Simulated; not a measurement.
# Birefringence of BN

BN, hexagonal, space group P6₃/mmc (No. 194), with a = 2.498 Å and c = 6.636 Å. The response was computed with PBE, from independent transitions between the bands, on a mesh of 12 × 12 × 4 k-points.

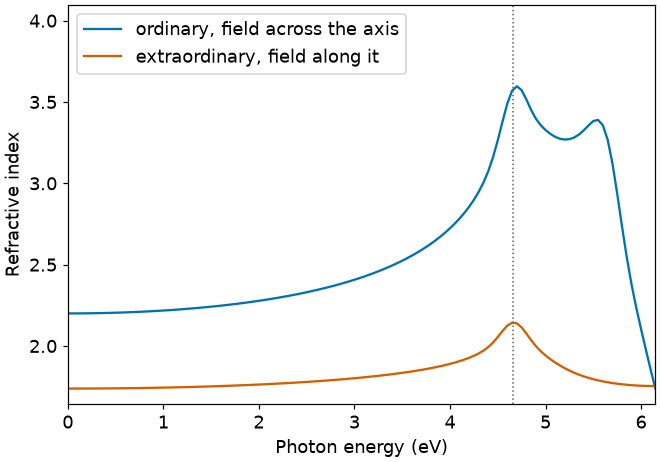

| photon energy (eV) | ordinary | extraordinary | difference |
| --- | --- | --- | --- |
| 0 | 2.199 | 1.738 | −0.461 |
| 1 | 2.217 | 1.743 | −0.474 |
| 2 | 2.277 | 1.762 | −0.515 |
| 3 | 2.407 | 1.801 | −0.606 |
| 4 | 2.723 | 1.889 | −0.834 |

In this calculation the crystal is optically negative below the gap: light polarised along the optic axis sees the lower index, and the difference far below the gap is −0.461. At 4.6 eV, just below the smallest vertical gap on the mesh of 4.66 eV, it is −1.365. The dotted line marks that gap. The run leaves out local fields, which act differently on the two directions, so the difference may come out otherwise with them.

Weak waves in the curves can still stem from the k-mesh. Excitons, which would raise the index near the gap, are left out. The smallest gap of all, 4.25 eV on the mesh, is indirect; the weak absorption that sets in there needs phonons and is missing here. Since PBE tends to underestimate gaps, a measured index is probably lower.

Run time: 12 s on 4 threads of Arm Neoverse V1, shared host (SCF and optical response, PBE, BN, 4 atoms, k-mesh 10×10×4, cutoff 420 eV, dense mesh 12×12×4).
